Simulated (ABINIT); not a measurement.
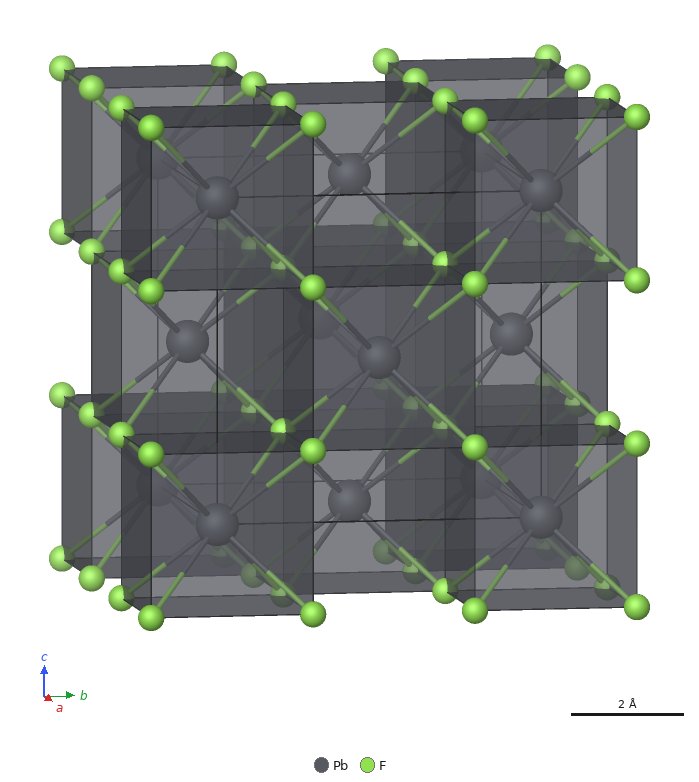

The structure as given in the input (polyhedral view of the cell 4 times as large as that of the calculation, set on its symmetry axes, seen slightly off an axis; polyhedra are completed across the faces of the cell). An atom can appear more than once, as a periodic image.

## Effective mass calculation, with input and output: PbF2 (part 1 of 2)

The run: effective mass calculation of PbF2 (Fm-3m, 3 atoms in the cell). Method and program: Kohn-Sham DFT of a periodic cell, LDA, JTH PAW LDA v2.0 sp, no spin polarisation (ABINIT 10.8.3).

The structure derives from an entry of the Crystallography Open Database.

Input
```
ndtset 3

pp_dirpath "./"
pseudos "Pb.LDA_PW-JTH_sp.xml, F.LDA_PW-JTH.xml"

acell 4.1912481663 4.1912481663 4.1912481663 Angstrom
rprim
     0.0000000000     0.7071067812     0.7071067812
     0.7071067812     0.0000000000     0.7071067812
     0.7071067812     0.7071067812     0.0000000000
ntypat 2
znucl 82 9
natom 3
typat 1 2 2
xred
            0.0            0.0            0.0
            3/4            3/4            3/4
            1/4            1/4            1/4

ecut 19.0
pawecutdg 38.0

ixc 7

occopt 1

nstep 80
diemac 6.0

iomode 3
prteig 0
prtebands 0

kptopt1 1
ngkpt1 6 6 6
nshiftk1 1
shiftk1 0.0 0.0 0.0
nband1 9
tolvrs1 1.0e-11
prtden1 1
prtwf1 0

kptopt2 0
nkpt2 2
kpt2
  1/2 0.0 0.0
  1/2 1/2 0.0
istwfk2 2*1
nband2 14
getden2 1
kptopt3 0
nkpt3 2
kpt3
  1/2 0.0 0.0
  1/2 1/2 0.0
istwfk3 2*1
nband3 14
getden3 1

iscf2 -2
nbdbuf2 2
tolwfr2 1.0e-20
nstep2 200

iscf3 -3
getwfk3 2
rfelfd3 2
rfdir3 1 1 1
nqpt3 1
qpt3 0.0 0.0 0.0
tolwfr3 1.0e-20
nbdbuf3 2
nstep3 200
efmas3 1
efmas_bands3 9 9 10 10
efmas_calc_dirs3 1
efmas_n_dirs3 5
efmas_dirs3
  1 0 0
  0 1 0
  0 0 1
  1 1 0
  1 1 1
efmas_ntheta3 40
prtwf3 0
prtden3 0
prtpot3 0
```

Run on 1 thread of Arm Neoverse V2, 24 GiB of memory available, shared host.

Launched with:
```bash
abinit run.abi > log 2>&1
```

Log
```
.Version 10.8.3 of ABINIT
 DATASET    1 : space group Fm -3 m (#225); Bravais cF (face-center cubic)
================================================================================
 Values of the parameters that define the memory need for DATASET  1.
     intxc =       0    ionmov =       0      iscf =      17    lmnmax =      13
     lnmax =       5     mgfft =      32  mpssoang =       3    mqgrid =    3001
     natom =       3  nloc_mem =       2    nspden =       1   nspinor =       1
    nsppol =       1      nsym =      48    n1xccc =       1    ntypat =       2
    occopt =       1   xclevel =       1
       mpw =        1400          nfft =       32768          nkpt =          16
 PAW method is used; the additional fine FFT grid is defined by:
   mgfftf=        45    nfftf =     91125
================================================================================
================================================================================

 DATASET    2 : space group Fm -3 m (#225); Bravais cF (face-center cubic)
================================================================================
 Values of the parameters that define the memory need for DATASET  2.
     intxc =       0    ionmov =       0      iscf =      -2    lmnmax =      13
     lnmax =       5     mgfft =      32  mpssoang =       3    mqgrid =    3001
     natom =       3  nloc_mem =       2    nspden =       1   nspinor =       1
    nsppol =       1      nsym =      48    n1xccc =       1    ntypat =       2
    occopt =       1   xclevel =       1
       mpw =        1404          nfft =       32768          nkpt =           2
 PAW method is used; the additional fine FFT grid is defined by:
   mgfftf=        45    nfftf =     91125
================================================================================
================================================================================

 DATASET    3 : space group Fm -3 m (#225); Bravais cF (face-center cubic)
================================================================================
 Values of the parameters that define the memory need for DATASET  3 (RF).
     intxc =       0      iscf =      -3    lmnmax =      13     lnmax =       5
     mgfft =      32  mpssoang =       3    mqgrid =    3001     natom =       3
  nloc_mem =       2    nspden =       1   nspinor =       1    nsppol =       1
      nsym =      48    n1xccc =       1    ntypat =       2    occopt =       1
   xclevel =       1
      nfft =       32768          nkpt =           2
================================================================================
================================================================================

--------------------------------------------------------------------------------
------------- Echo of variables that govern the present computation ------------
--------------------------------------------------------------------------------
 -outvars: echo values of preprocessed input variables --------
            acell      7.9203111600E+00  7.9203111600E+00  7.9203111600E+00 Bohr
              amu      2.07200000E+02  1.89984032E+01
           diemac      6.00000000E+00
             ecut      1.90000000E+01 Hartree
           getden1          0
           getden2          1
           getden3          1
           getwfk1          0
           getwfk2          0
           getwfk3          2
             iscf1         17
             iscf2         -2
             iscf3         -3
              ixc           7
           jdtset        1    2    3
           kptopt1          1
           kptopt2          0
           kptopt3          0
         kptrlatt        6    0    0      0    6    0      0    0    6
          kptrlen1     4.75218670E+01
          kptrlen2     3.00000000E+01
          kptrlen3     3.00000000E+01
            natom           3
            nband1          9
            nband2         14
            nband3         14
           nbdbuf1          0
           nbdbuf2          2
           nbdbuf3          2
           ndtset           3
            ngfft          32      32      32
          ngfftdg          45      45      45
             nkpt1         16
             nkpt2          2
             nkpt3          2
             nqpt1          0
             nqpt2          0
             nqpt3          1
            nstep1         80
            nstep2        200
            nstep3        200
             nsym          48
           ntypat           2
        optdriver1          0
        optdriver2          0
        optdriver3          1
        pawecutdg      3.80000000E+01 Hartree
           prtden1          1
           prtden2          1
           prtden3          0
        prtebands           0
           prteig           0
            prtwf1          0
            prtwf2          1
            prtwf3          0
           rfelfd1          0
           rfelfd2          0
           rfelfd3          2
            rprim      0.0000000000E+00  7.0710678120E-01  7.0710678120E-01
                       7.0710678120E-01  0.0000000000E+00  7.0710678120E-01
                       7.0710678120E-01  7.0710678120E-01  0.0000000000E+00
           shiftk1     0.00000000E+00  0.00000000E+00  0.00000000E+00
           shiftk2     5.00000000E-01  5.00000000E-01  5.00000000E-01
           shiftk3     5.00000000E-01  5.00000000E-01  5.00000000E-01
          spgroup         225
           tolvrs1     1.00000000E-11
           tolvrs2     0.00000000E+00
           tolvrs3     0.00000000E+00
           tolwfr1     0.00000000E+00
           tolwfr2     1.00000000E-20
           tolwfr3     1.00000000E-20
            typat      1  2  2
           useylm           1
           xangst      0.0000000000E+00  0.0000000000E+00  0.0000000000E+00
                       4.4454900001E+00  4.4454900001E+00  4.4454900001E+00
                       1.4818300000E+00  1.4818300000E+00  1.4818300000E+00
            xcart      0.0000000000E+00  0.0000000000E+00  0.0000000000E+00
                       8.4007585957E+00  8.4007585957E+00  8.4007585957E+00
                       2.8002528652E+00  2.8002528652E+00  2.8002528652E+00
             xred      0.0000000000E+00  0.0000000000E+00  0.0000000000E+00
                       7.5000000000E-01  7.5000000000E-01  7.5000000000E-01
                       2.5000000000E-01  2.5000000000E-01  2.5000000000E-01
            znucl       82.00000    9.00000

================================================================================

 chkinp: Checking input parameters for consistency, jdtset=   1.

 chkinp: Checking input parameters for consistency, jdtset=   2.

 chkinp: Checking input parameters for consistency, jdtset=   3.

================================================================================
== DATASET  1 ==================================================================

--- !DatasetInfo
iteration_state: {dtset: 1, }
dimensions: {natom: 3, nkpt: 16, mband: 9, nsppol: 1, nspinor: 1, nspden: 1, mpw: 1400, }
cutoff_energies: {ecut:  19.0, pawecutdg:  38.0, }
electrons: {nelect:   1.80000000E+01, charge:   0.00000000E+00, occopt:   1.00000000E+00, tsmear:   1.00000000E-02, }
meta: {optdriver: 0, ionmov: 0, optcell: 0, iscf: 17, paral_kgb: 0, }
...

 Exchange-correlation functional for the present dataset will be:
  LDA: Perdew-Wang 92 LSD fit to Ceperley-Alder data - ixc=7
  J.P.Perdew and Y.Wang, PRB 45, 13244 (1992)

 Real(R)+Recip(G) space primitive vectors, cartesian coordinates (Bohr,Bohr^-1):
 R(1)=  0.0000000  5.6005057  5.6005057  G(1)= -0.0892777  0.0892777  0.0892777
 R(2)=  5.6005057  0.0000000  5.6005057  G(2)=  0.0892777 -0.0892777  0.0892777
 R(3)=  5.6005057  5.6005057  0.0000000  G(3)=  0.0892777  0.0892777 -0.0892777
 Unit cell volume ucvol=  3.5132717E+02 bohr^3
 Angles (23,13,12)=  6.00000000E+01  6.00000000E+01  6.00000000E+01 degrees

 Coarse grid specifications (used for wave-functions):

 getcut: wavevector=  0.0000  0.0000  0.0000  ngfft=  32  32  32
         ecut(hartree)=     19.000   => boxcut(ratio)=   2.05904

 Fine grid specifications (used for densities):

 getcut: wavevector=  0.0000  0.0000  0.0000  ngfft=  45  45  45
         ecut(hartree)=     38.000   => boxcut(ratio)=   2.00195

--- Pseudopotential description ------------------------------------------------
- pspini: atom type   1  psp file is ./Pb.LDA_PW-JTH_sp.xml
 Pseudopotential format is: paw10
 basis_size (lnmax)=  5 (lmn_size= 13), orbitals=   0   0   1   1   2
 Spheres core radius: rc_sph= 2.91365156
 Shapefunction is SIN type: shapef(r)=[sin(pi*r/rshp)/(pi*r/rshp)]**2
 Radius for shape functions =  2.21205640
 Compensation charge density is not taken into account in XC energy/potential

- pspini: atom type   2  psp file is ./F.LDA_PW-JTH.xml
 Pseudopotential format is: paw10
 basis_size (lnmax)=  4 (lmn_size=  8), orbitals=   0   0   1   1
 Spheres core radius: rc_sph= 1.40288605
 Shapefunction is SIN type: shapef(r)=[sin(pi*r/rshp)/(pi*r/rshp)]**2
 Radius for shape functions =  1.20455331
 Compensation charge density is not taken into account in XC energy/potential

   9.19938360E+02                                ecore*ucvol(ha*bohr**3)
--------------------------------------------------------------------------------

================================================================================

--- !BeginCycle
iteration_state: {dtset: 1, }
solver: {iscf: 17, nstep: 80, nline: 4, wfoptalg: 10, }
tolerances: {tolvrs: 1.00E-11, }
...

     iter   Etot(hartree)      deltaE(h)  residm     nres2
 ETOT  1  -50.884274190617    -5.088E+01 5.812E-01 5.334E+01
 ETOT  2  -53.249403315595    -2.365E+00 1.767E-01 2.546E+02
 ETOT  3  -52.820148567005     4.293E-01 1.221E-02 7.457E+01
 ETOT  4  -52.728734785877     9.141E-02 1.578E-03 4.033E+01
 ETOT  5  -52.621216857734     1.075E-01 4.717E-03 6.773E+00
 ETOT  6  -52.610506757698     1.071E-02 5.295E-04 1.664E+00
 ETOT  7  -52.615324644256    -4.818E-03 2.659E-03 3.655E+00
 ETOT  8  -52.606827661793     8.497E-03 1.196E-03 2.099E-01
 ETOT  9  -52.606711116571     1.165E-04 3.246E-05 1.391E-01
 ETOT 10  -52.606370704981     3.404E-04 2.472E-05 1.337E-03
 ETOT 11  -52.606382993467    -1.229E-05 2.420E-07 1.145E-03
 ETOT 12  -52.606381191338     1.802E-06 5.494E-09 3.824E-04
 ETOT 13  -52.606380495842     6.955E-07 1.051E-07 1.081E-04
 ETOT 14  -52.606380968909    -4.731E-07 7.518E-09 3.390E-04
 ETOT 15  -52.606380237293     7.316E-07 8.865E-08 5.603E-06
 ETOT 16  -52.606380269801    -3.251E-08 5.992E-10 2.381E-06
 ETOT 17  -52.606380262777     7.024E-09 4.042E-10 1.391E-07
 ETOT 18  -52.606380262622     1.551E-10 4.757E-11 6.295E-09
 ETOT 19  -52.606380262622    -2.061E-13 9.122E-13 2.081E-09
 ETOT 20  -52.606380262617     5.400E-12 2.670E-13 9.607E-11
 ETOT 21  -52.606380262616     2.345E-13 1.651E-14 6.528E-13

 At SCF step   21       nres2   =  6.53E-13 < tolvrs=  1.00E-11 =>converged.

 Cartesian components of stress tensor (hartree/bohr^3)
  sigma(1 1)=  2.33183615E-04  sigma(3 2)=  0.00000000E+00
  sigma(2 2)=  2.33183615E-04  sigma(3 1)=  0.00000000E+00
  sigma(3 3)=  2.33183615E-04  sigma(2 1)=  0.00000000E+00

--- !ResultsGS
iteration_state: {dtset: 1, }
comment   : Summary of ground state results
lattice_vectors:
- [  0.0000000,   5.6005057,   5.6005057, ]
- [  5.6005057,   0.0000000,   5.6005057, ]
- [  5.6005057,   5.6005057,   0.0000000, ]
lattice_lengths: [   7.92031,    7.92031,    7.92031, ]
lattice_angles: [ 60.000,  60.000,  60.000, ] # degrees, (23, 13, 12)
lattice_volume:   3.5132717E+02
convergence: {deltae:  2.345E-13, res2:  6.528E-13, residm:  1.651E-14, diffor: null, }
etotal    :  -5.26063803E+01
entropy   :   0.00000000E+00
fermie    :  -9.10917399E-02
cartesian_stress_tensor: # hartree/bohr^3
- [  2.33183615E-04,   0.00000000E+00,   0.00000000E+00, ]
- [  0.00000000E+00,   2.33183615E-04,   0.00000000E+00, ]
- [  0.00000000E+00,   0.00000000E+00,   2.33183615E-04, ]
pressure_GPa:  -6.8605E+00
xred      :
- [  0.0000E+00,   0.0000E+00,   0.0000E+00, Pb]
- [  7.5000E-01,   7.5000E-01,   7.5000E-01,  F]
- [  2.5000E-01,   2.5000E-01,   2.5000E-01,  F]
cartesian_forces: # hartree/bohr
- [ -1.72156476E-31,   1.09554121E-31,  -4.69517661E-32, ]
- [  1.56505887E-31,  -3.13011774E-32,  -9.39035322E-32, ]
- [  1.56505887E-32,  -7.82529435E-32,   1.40855298E-31, ]
force_length_stats: {min:   1.61890948E-31, max:   2.09390606E-31, mean:   1.85487272E-31, }
...

 Integrated electronic density in atomic spheres:
 ------------------------------------------------
 Atom  Sphere_radius  Integrated_density
    1        2.91365          2.37414056
    2        1.40289          5.61630415
    3        1.40289          5.61630415

================================================================================

 ----iterations are completed or convergence reached----

 Mean square residual over all n,k,spin=   21.397E-16; max=  16.510E-15
 reduced coordinates (array xred) for    3 atoms
       0.000000000000      0.000000000000      0.000000000000
       0.750000000000      0.750000000000      0.750000000000
       0.250000000000      0.250000000000      0.250000000000
 rms dE/dt=  1.0070E-30; max dE/dt=  1.0518E-30; dE/dt below (all hartree)
    1       0.000000000000      0.000000000000      0.000000000000
    2       0.000000000000     -0.000000000000     -0.000000000000
    3       0.000000000000     -0.000000000000      0.000000000000

 cartesian coordinates (angstrom) at end:
    1      0.00000000000000     0.00000000000000     0.00000000000000
    2      4.44549000012419     4.44549000012419     4.44549000012419
    3      1.48183000004140     1.48183000004140     1.48183000004140

 cartesian forces (hartree/bohr) at end:
    1     -0.00000000000000     0.00000000000000    -0.00000000000000
    2      0.00000000000000    -0.00000000000000    -0.00000000000000
    3      0.00000000000000    -0.00000000000000     0.00000000000000
 frms,max,avg= 1.0767484E-31 1.7215648E-31   0.000E+00  0.000E+00  0.000E+00 h/b

 cartesian forces (eV/Angstrom) at end:
    1     -0.00000000000000     0.00000000000000    -0.00000000000000
    2      0.00000000000000    -0.00000000000000    -0.00000000000000
    3      0.00000000000000    -0.00000000000000     0.00000000000000
 frms,max,avg= 5.5368627E-30 8.8526419E-30   0.000E+00  0.000E+00  0.000E+00 e/A
 length scales=  7.920311160020  7.920311160020  7.920311160020 bohr
              =  4.191248166300  4.191248166300  4.191248166300 angstroms
 Fermi (or HOMO) energy (hartree) =  -0.09109   Average Vxc (hartree)=  -0.35808
 Eigenvalues (hartree) for nkpt=  16  k points:
 kpt#   1, nband=  9, wtk=  0.00463, kpt=  0.0000  0.0000  0.0000 (reduced coord)
  -0.84937   -0.82427   -0.26771   -0.18199   -0.18199   -0.18199   -0.16004   -0.16004
  -0.16004
 prteigrs : prtvol=0 or 1, do not print more k-points.
```
